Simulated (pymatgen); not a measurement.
# Replacing Cr by Fe in CrBiO₃: what the powder lines tell

CrBiO₃ in the orthorhombic space group Pnma, a = 5.546 Å, b = 7.758 Å and c = 5.429 Å. Kinematic patterns for neutrons of 1.5402 Å, with 30 % of the Cr atoms replaced at random by Fe. Each pattern is scaled to its strongest line.

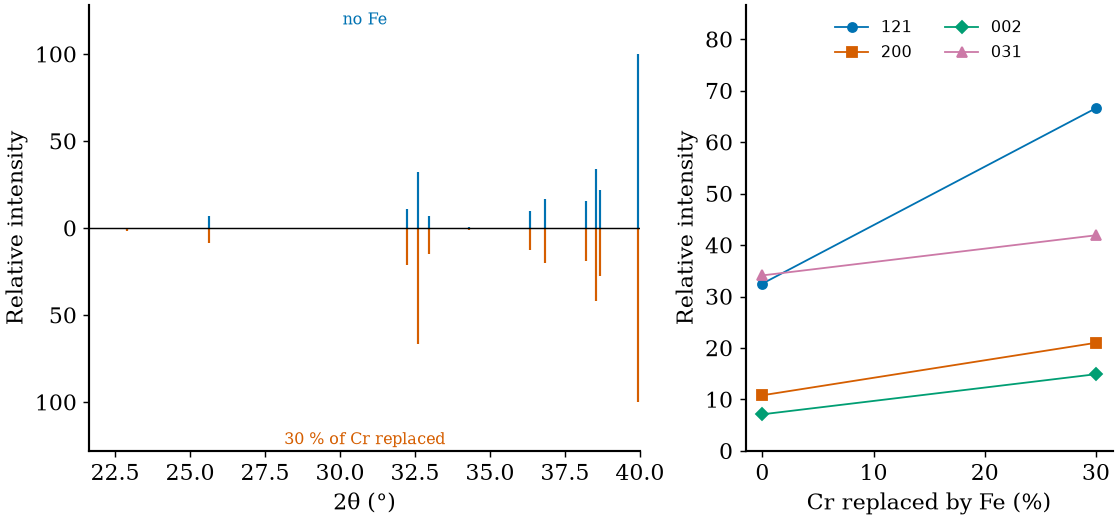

(121) at 32.61° changes most, from 32 % of the strongest line to 67 %. For neutrons Cr has a scattering length of 3.6 fm and Fe one of 9.4 fm, so the site's average goes to 5.4 fm. The cell was kept fixed, so the lines stay where they are; in a real solid solution the lattice constants would change too and shift them.

Unless a measurement is named, the values are calculated.

Wall times of the underlying runs (pymatgen, neutron powder pattern, CrBiO3): 2 runs, 1.4 s each, on 1 thread of Arm Neoverse V1, shared host.
